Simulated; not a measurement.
# Geometry relaxation of Ni₈Si₄B (part 1 of 3)

System: Ni₈Si₄B (slab, 13 atoms in the cell).
Method: DFT PBE, scalar-relativistic, plane waves, PAW, spin-polarised.

The structure derives from an entry of the Crystallography Open Database. The input holds or restrains some coordinates. Forces given for the steps count only the free coordinates. It belongs to a series of runs on one base structure; here: B at a top Ni site, atoms relaxed. Figures and captions count atoms from 1; the log counts them from 0 in places.

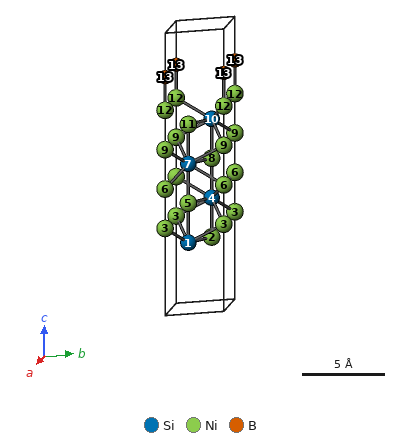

*The starting structure (ball-and-stick view of the cell of the calculation, with the vacuum cut short, seen slightly off an axis; atoms are numbered from 1 in the order of the input). An atom can appear more than once, as a periodic image.*

Input
```yaml
crystal:
  lattice:
    - [3.83599851, 0.0, 0.0]
    - [-1.91799925, 3.32207216, 0.0]
    - [0.0, 0.0, 28.7389999549]
  atoms:
    - { symbol: Si, position: [0.66666667, 0.33333333, 0.3131632978] }
    - { symbol: Ni, position: [0.33333333, 0.66666667, 0.3131632978], spin: 2.0 }
    - { symbol: Ni, position: [0.0, 0.0, 0.356205853], spin: 2.0 }
    - { symbol: Si, position: [0.33333333, 0.66666667, 0.3992484083] }
    - { symbol: Ni, position: [0.66666667, 0.33333333, 0.3992484083], spin: 2.0 }
    - { symbol: Ni, position: [0.0, 0.0, 0.4422909635], spin: 2.0 }
    - { symbol: Si, position: [0.66666667, 0.33333333, 0.4853335188] }
    - { symbol: Ni, position: [0.33333333, 0.66666667, 0.4853335188], spin: 2.0 }
    - { symbol: Ni, position: [0.0, 0.0, 0.528376074], spin: 2.0 }
    - { symbol: Si, position: [0.33333333, 0.66666667, 0.5714186293] }
    - { symbol: Ni, position: [0.66666667, 0.33333333, 0.5714186293], spin: 2.0 }
    - { symbol: Ni, position: [0.0, 0.0, 0.6144611845], spin: 2.0 }
    - { symbol: B, position: [0.0, 0.0, 0.6868367022], spin: 1.0 }
basis:
  ecutwfc: 420.0
  fft_grid_basis: typed
kpoints:
  mp_grid: { grid: [9, 9, 1] }
hamiltonian:
  xc: pbe
  pseudopotentials: { kind: paw }
scf:
  occupations: { method: gaussian, width: 0.1 }
output:
  forces: true
  eigenvalues: true
  populations: true
efield:
  axis: 3
  dipole_correction: true
  ramp_width: 0.04
magnetization:
  spin_polarized: true
relax:
  adjacent_minimum: "off"
  f_tol: 0.04
  max_steps: 40
  constraints: [{ sites: [0, 1, 2, 3, 4, 5] }]
```

Run on 4 threads of Arm Neoverse V2, 24 GiB of memory available, shared host.

Launch command:
```bash
dft run input.yaml --threads 4 --pin off --max-ram 8847MiB --backend cpu --events-out ev --progress --plain --runs-dir out
```

What the program printed
```
Engine: dft, aarch64-unknown-linux-gnu
Pseudopotentials: kind: paw
Pseudopotential: Si, paw, valence charge 4, recommended cutoff 420 eV (normal), Si.paw
Pseudopotential: Ni, paw, valence charge 18, recommended cutoff 420 eV (normal), Ni.paw
Pseudopotential: B, paw, valence charge 3, recommended cutoff 420 eV (normal), B.paw
Functional definition: PBE
  parameter kappa = 0.804
  parameter beta = 0.06672455060314922
  exchange = pbe_x(kappa = kappa, mu = beta*pi^2/3)
  correlation = pbe_c(beta = beta)
Crystal: 13 atoms, lattice volume = 366.234 Å³
Basis set: ecut = 420 eV, 7141 PW (Γ), exchange–correlation on 54×54×400 points (8 copies of the dense FFT grid, shifted against one another)
Bands: 108, of which v1, the nominal top of the filled ones, is band 82 counted from 1 (81 counted from 0)
Symmetry: 6 space group operations
k-points: 12 of 81 (time reversal used)
Non-local potential: Si, projectors of the file, l = 0: 2, l = 1: 2, l = 2: 2
Non-local potential: Ni, projectors of the file, l = 0: 3, l = 1: 2, l = 2: 3, l = 3: 1
Non-local potential: B, projectors of the file, l = 0: 2, l = 1: 2, l = 2: 1
PAW form: soft (Blöchl's): semilocal exchange-correlation on the pseudo side does not see the compensation charge
PAW one-centre angular grid: Si, 110 points (default); XC on 64 Gauss nodes
PAW one-centre angular grid: Ni, 590 points (default); XC on 64 Gauss nodes
PAW one-centre angular grid: B, 110 points (default); XC on 64 Gauss nodes
Initial density: superposition of atomic densities (neutral atoms: chi_scale 0, normalization atom)
Starting moments: Σ|m| = 17 μB on 9 of 13 sites
Initial wavefunctions: pseudopotential atomic-orbital guess
Functional: x = pbe(κ = 0.804, μ = 0.2195149727645171), c = pbe(β = 0.06672455060314922)
SCF iter   1: F=—  HF=-49396.787774 eV  |F-HF|=—  |Δ(HF+E_count)|=         —  Δρ=7.26e-2 (↑7.26e-2 ↓4.37e-2)  dr2=2.65e1  dr2_m=1.02e1  M=7.821 μB ∫|m|=9.775 μB  β_m=0.56  ethr=3.10e-3  p=-0.000 e·Å  D=-1.42e-7 V/Å  ΔV_dip=0.00 eV  dr2_dipole=7.28e0  V_vac-E_F(+/−)=6.56/6.56 eV  ⟨swp⟩=14.2  Hψ=17163  notcnv=0  defer=58
Mixer restart at iter 1: flushing history
efield: sawtooth ramp at fractional position 0.9800 (placed from the atoms, in the widest stretch of the axis that holds none; the zero of the levels goes with the place), width 0.0400; the density the first Hamiltonian is built on has a dipole p = -0.000 e·Å; the dipole correction subtracts the counter field D = -1.42e-7 V/Å, which shifts the + side's vacuum level by +0.00 eV against the − side's; the planar-averaged density in the ramp window peaks in size at 5.2e-6 e/Å³
preconditioner: auto → LDOS  [metal: Δε(μ)=0.012 eV  Ē_g=8.317 eV  σ=0.100 eV  W_gap=0.07  n_scr=98 (ndim 8)  ℏωp=19.3 eV  f_vac=0.536  D(μ)=11.98/eV (n_scr^D=112)]
spin=Collinear: LDOS preconditioning applied to the charge; magnetization (m = ρ↑ − ρ↓) channel mixes plain (no charge-response kernel on spin).
SCF iter   2: F=—  HF=-49400.061070 eV  |F-HF|=—  |Δ(HF+E_count)|=    3.27e0  Δρ=3.87e-2 (↑3.68e-2 ↓3.87e-2)  dr2=9.74e0  dr2_m=4.50e0  M=6.376 μB ∫|m|=8.417 μB  β_m=0.59  ethr=3.10e-3  p=-0.022 e·Å  D=-1.11e-2 V/Å  ΔV_dip=0.32 eV  dr2_dipole=4.04e0  V_vac-E_F(+/−)=6.16/5.84 eV  ⟨swp⟩=2.5  Hψ=3881  notcnv=1  defer=361
density mixer auto → msr1: a metal under ldos (density of states about μ 1.97 of a free-electron gas's, 98 screened modes)
SCF iter   3: F=—  HF=-49415.150712 eV  |F-HF|=—  |Δ(HF+E_count)|=    1.51e1  Δρ=4.01e-2 (↑4.01e-2 ↓1.32e-2)  dr2=5.38e0  dr2_m=1.24e0  M=3.096 μB ∫|m|=5.199 μB  β_m=0.55  ethr=3.10e-3  p=-0.008 e·Å  D=-4.18e-3 V/Å  ΔV_dip=0.12 eV  dr2_dipole=3.82e-2  V_vac-E_F(+/−)=5.65/5.53 eV  ⟨swp⟩=3.2  Hψ=4747  notcnv=0  defer=361
SCF iter   4: F=—  HF=-49415.743634 eV  |F-HF|=—  |Δ(HF+E_count)|=   5.93e-1  Δρ=2.12e-2 (↑6.57e-3 ↓2.12e-2)  dr2=1.91e0  dr2_m=4.88e-1  M=1.293 μB ∫|m|=3.169 μB  β_m=0.78  ethr=3.10e-3  p=-0.028 e·Å  D=-1.39e-2 V/Å  ΔV_dip=0.40 eV  dr2_dipole=5.15e-1  V_vac-E_F(+/−)=5.33/4.93 eV  ⟨swp⟩=2.7  Hψ=4271  notcnv=0  defer=378
SCF iter   5: F=—  HF=-49416.190539 eV  |F-HF|=—  |Δ(HF+E_count)|=   4.47e-1  Δρ=1.10e-2 (↑1.06e-2 ↓1.10e-2)  dr2=2.54e-1  dr2_m=3.58e-1  M=0.852 μB ∫|m|=2.047 μB  β_m=0.89  ethr=1.17e-3  p=-0.038 e·Å  D=-1.86e-2 V/Å  ΔV_dip=0.53 eV  dr2_dipole=2.09e-2  V_vac-E_F(+/−)=5.35/4.81 eV  ⟨swp⟩=2.4  Hψ=3936  notcnv=0  defer=378
SCF iter   6: F=—  HF=-49416.724068 eV  |F-HF|=—  |Δ(HF+E_count)|=         —  Δρ=1.46e-2 (↑1.26e-2 ↓1.46e-2)  dr2=1.70e0  dr2_m=4.09e-2  M=0.071 μB ∫|m|=0.485 μB  β_m=0.89  ethr=1.56e-4  p=-0.045 e·Å  D=-2.20e-2 V/Å  ΔV_dip=0.63 eV  dr2_dipole=4.05e-2  V_vac-E_F(+/−)=5.20/4.56 eV  ⟨swp⟩=2.8  Hψ=5837  notcnv=0  defer=378
SCF iter   7: F=—  HF=-49417.489828 eV  |F-HF|=—  |Δ(HF+E_count)|=   7.66e-1  Δρ=2.29e-2 (↑2.25e-2 ↓2.29e-2)  dr2=4.71e0  dr2_m=9.60e-3  M=0.040 μB ∫|m|=0.280 μB  β_m=0.61  ethr=1.56e-4  p=-0.048 e·Å  D=-2.35e-2 V/Å  ΔV_dip=0.68 eV  dr2_dipole=6.34e-2  V_vac-E_F(+/−)=5.16/4.49 eV  ⟨swp⟩=4.0  Hψ=6531  notcnv=0  defer=378  recentre
SCF iter   8: F=—  HF=-49416.412232 eV  |F-HF|=—  |Δ(HF+E_count)|=    1.08e0  Δρ=6.81e-3 (↑5.47e-3 ↓6.81e-3)  dr2=3.16e-1  dr2_m=1.35e-2  M=0.029 μB ∫|m|=0.316 μB  β_m=0.70  ethr=1.56e-4  p=-0.045 e·Å  D=-2.21e-2 V/Å  ΔV_dip=0.64 eV  dr2_dipole=4.56e-3  V_vac-E_F(+/−)=5.14/4.51 eV  ⟨swp⟩=3.2  Hψ=6240  notcnv=0  defer=378
SCF iter   9: F=—  HF=-49416.365655 eV  |F-HF|=—  |Δ(HF+E_count)|=   4.66e-2  Δρ=2.68e-3 (↑2.06e-3 ↓2.68e-3)  dr2=4.04e-2  dr2_m=5.96e-3  M=0.023 μB ∫|m|=0.217 μB  β_m=0.59  ethr=1.56e-4  p=-0.042 e·Å  D=-2.06e-2 V/Å  ΔV_dip=0.59 eV  dr2_dipole=4.86e-4  V_vac-E_F(+/−)=5.13/4.53 eV  ⟨swp⟩=2.0  Hψ=4171  notcnv=0  defer=378
SCF iter  10: F=—  HF=-49416.357465 eV  |F-HF|=—  |Δ(HF+E_count)|=   8.19e-3  Δρ=1.03e-3 (↑1.03e-3 ↓6.38e-4)  dr2=2.73e-3  dr2_m=1.66e-3  M=0.008 μB ∫|m|=0.144 μB  β_m=0.68  ethr=2.48e-5  p=-0.041 e·Å  D=-2.02e-2 V/Å  ΔV_dip=0.58 eV  dr2_dipole=6.55e-5  V_vac-E_F(+/−)=5.11/4.53 eV  ⟨swp⟩=2.1  Hψ=3952  notcnv=0  defer=376
SCF iter  11: F=—  HF=-49416.357608 eV  |F-HF|=—  |Δ(HF+E_count)|=   1.42e-4  Δρ=7.81e-4 (↑4.23e-4 ↓7.81e-4)  dr2=1.94e-3  dr2_m=6.95e-4  M=-0.007 μB ∫|m|=0.085 μB  β_m=0.69  ethr=1.68e-6  p=-0.041 e·Å  D=-2.04e-2 V/Å  ΔV_dip=0.59 eV  dr2_dipole=1.29e-4  V_vac-E_F(+/−)=5.11/4.53 eV  ⟨swp⟩=3.0  Hψ=4647  notcnv=0  defer=376
SCF iter  12: F=—  HF=-49416.357810 eV  |F-HF|=—  |Δ(HF+E_count)|=   2.03e-4  Δρ=4.12e-4 (↑2.99e-4 ↓4.12e-4)  dr2=4.82e-4  dr2_m=3.17e-4  M=-0.003 μB ∫|m|=0.060 μB  β_m=0.74  ethr=1.19e-6  p=-0.041 e·Å  D=-2.01e-2 V/Å  ΔV_dip=0.58 eV  dr2_dipole=6.16e-5  V_vac-E_F(+/−)=5.12/4.54 eV  ⟨swp⟩=2.0  Hψ=3776  notcnv=0  defer=376
SCF iter  13: F=—  HF=-49416.357907 eV  |F-HF|=—  |Δ(HF+E_count)|=   9.70e-5  Δρ=2.23e-4 (↑1.86e-4 ↓2.23e-4)  dr2=3.14e-4  dr2_m=4.02e-5  M=-0.005 μB ∫|m|=0.031 μB  β_m=0.68  ethr=2.96e-7  p=-0.040 e·Å  D=-2.00e-2 V/Å  ΔV_dip=0.57 eV  dr2_dipole=2.53e-8  V_vac-E_F(+/−)=5.12/4.54 eV  ⟨swp⟩=2.5  Hψ=4516  notcnv=0  defer=376
SCF iter  14: F=—  HF=-49416.357923 eV  |F-HF|=—  |Δ(HF+E_count)|=   1.62e-5  Δρ=1.16e-4 (↑1.12e-4 ↓1.16e-4)  dr2=9.24e-5  dr2_m=1.05e-5  M=-0.004 μB ∫|m|=0.018 μB  β_m=0.57  ethr=1.93e-7  p=-0.040 e·Å  D=-1.99e-2 V/Å  ΔV_dip=0.57 eV  dr2_dipole=1.03e-7  V_vac-E_F(+/−)=5.12/4.55 eV  ⟨swp⟩=2.4  Hψ=4186  notcnv=0  defer=376
SCF iter  15: F=—  HF=-49416.357918 eV  |F-HF|=—  |Δ(HF+E_count)|=   5.21e-6  Δρ=6.21e-5 (↑6.21e-5 ↓5.38e-5)  dr2=2.26e-5  dr2_m=4.59e-6  M=-0.004 μB ∫|m|=0.012 μB  β_m=0.56  ethr=5.67e-8  p=-0.040 e·Å  D=-1.99e-2 V/Å  ΔV_dip=0.57 eV  dr2_dipole=2.11e-6  V_vac-E_F(+/−)=5.12/4.55 eV  ⟨swp⟩=2.7  Hψ=4245  notcnv=0  defer=376
SCF iter  16: F=—  HF=-49416.357921 eV  |F-HF|=—  |Δ(HF+E_count)|=   2.82e-6  Δρ=3.35e-5 (↑3.35e-5 ↓3.01e-5)  dr2=3.60e-6  dr2_m=2.33e-6  M=-0.003 μB ∫|m|=0.009 μB  β_m=0.71  ethr=1.38e-8  p=-0.040 e·Å  D=-1.99e-2 V/Å  ΔV_dip=0.57 eV  dr2_dipole=8.67e-8  V_vac-E_F(+/−)=5.12/4.55 eV  ⟨swp⟩=2.0  Hψ=3635  notcnv=0  defer=376
SCF iter  17: F=—  HF=-49416.357925 eV  |F-HF|=—  |Δ(HF+E_count)|=   4.41e-6  Δρ=2.46e-5 (↑2.07e-5 ↓2.46e-5)  dr2=3.34e-6  dr2_m=5.26e-7  M=-0.002 μB ∫|m|=0.004 μB  β_m=0.66  ethr=2.21e-9  p=-0.040 e·Å  D=-1.99e-2 V/Å  ΔV_dip=0.57 eV  dr2_dipole=5.69e-9  V_vac-E_F(+/−)=5.12/4.55 eV  ⟨swp⟩=3.1  Hψ=5373  notcnv=0  defer=376
SCF iter  18: F=—  HF=-49416.357926 eV  |F-HF|=—  |Δ(HF+E_count)|=   5.72e-8  Δρ=9.68e-6 (↑8.93e-6 ↓9.68e-6)  dr2=8.67e-7  dr2_m=9.25e-8  M=-0.001 μB ∫|m|=0.002 μB  β_m=0.72  ethr=2.05e-9  p=-0.040 e·Å  D=-1.99e-2 V/Å  ΔV_dip=0.57 eV  dr2_dipole=1.63e-8  V_vac-E_F(+/−)=5.12/4.55 eV  ⟨swp⟩=13.9  Hψ=13521  notcnv=0
SCF iter  19: F=-49416.357923 eV  HF=-49416.357926 eV  |F-HF|=2.92e-6  |Δ(HF+E_count)|=   4.23e-7  Δρ=1.53e-5 (↑1.53e-5 ↓1.53e-5)  dr2=2.97e-6  dr2_m=2.78e-8  M=-0.001 μB ∫|m|=0.001 μB  ethr=5.32e-10  p=-0.040 e·Å  D=-1.99e-2 V/Å  ΔV_dip=0.57 eV  dr2_dipole=6.28e-8  V_vac-E_F(+/−)=5.12/4.55 eV  ⟨swp⟩=7.4  Hψ=8483  notcnv=0
WARN: the starting moments were not kept: the SCF closed with an absolute magnetisation of 6.9e-4 μB, where they sum to 17 μB in size (9 sites). That is at most 0.1 of that sum. Measured as dr2_m measures the in/out step, that magnetisation stands 1.1e-7 eV from none, at or under the dr2_threshold of 4.0e-5 eV: it is no larger than a step whose dr2_m would equal this threshold. The system may hold no moment; this SCF shows only that its start led to no more than that. To try another start: raise the starting moments (crystal.atoms[].spin, magnetization.per_species, magnetization.initial_magnetization, or on a non-collinear deck that types none of these the spinor_matrix: blocks that start its atoms; where the total moment is fixed, keep their sum and leave initial_magnetization as it is; typed ones take the place of any that the run laid by itself, positive ones on a crystal's lanthanoids without a Hubbard term where scf.initial_density.shell_occupations: [] is typed) or, if the notice of its spin-set hold's release reads "site moments contracting" or "site moments show no strong build", lengthen the hold (scf.mixing.spin_hold: { on: { confirm: 4 } }). Each may lead to a state that holds a moment. A second SCF, from the converged charge density, with the starting moments and any scf.initial_density.shell_occupations laid on it anew, would have followed, and was not run: the deck does not ask for one (magnetization.retry_lost_moments is false, the default). To let it run, set magnetization.retry_lost_moments: true and run the deck again, where that key's refused combinations let it; where memory then withholds it, that run's warning says so.
SCF 1 converged in 19 iterations: F = -49416.357923 eV  dr2 = 2.97e-6
  greatest PAW one-centre occupation: 1.001 electrons in one spin orbital (limit 2), on the Ni atom at site 1 (counted from 0), in its partial waves of l = 1
relax step   1: F+E_penalty+E_count = -49416.35792303 eV  Δ(F+E_penalty+E_count) = +0.000e0 eV  max|allowed force component| = 2.691e0 eV/Å  Δτ_max = 0.0000 Å  (19 SCF iters, dr2 threshold 4.00e-5 eV, accepted)
Initial density: handed on by an earlier stage of this run
Starting moments: Σ|m| = 17 μB on 9 of 13 sites; this step starts from the density that it was given
Initial wavefunctions: those handed on with the density
iter 1 solved again at ethr=1.08e-4 eV; its pass at ethr=3.10e-3 eV (dr2=1.77e-1 eV) is discarded
```

Cost: the PBE relaxation behind this (13 atoms in its input) took 5.7 min on 4 threads of Arm Neoverse V2. The machine was shared with other jobs. The program was a development build.
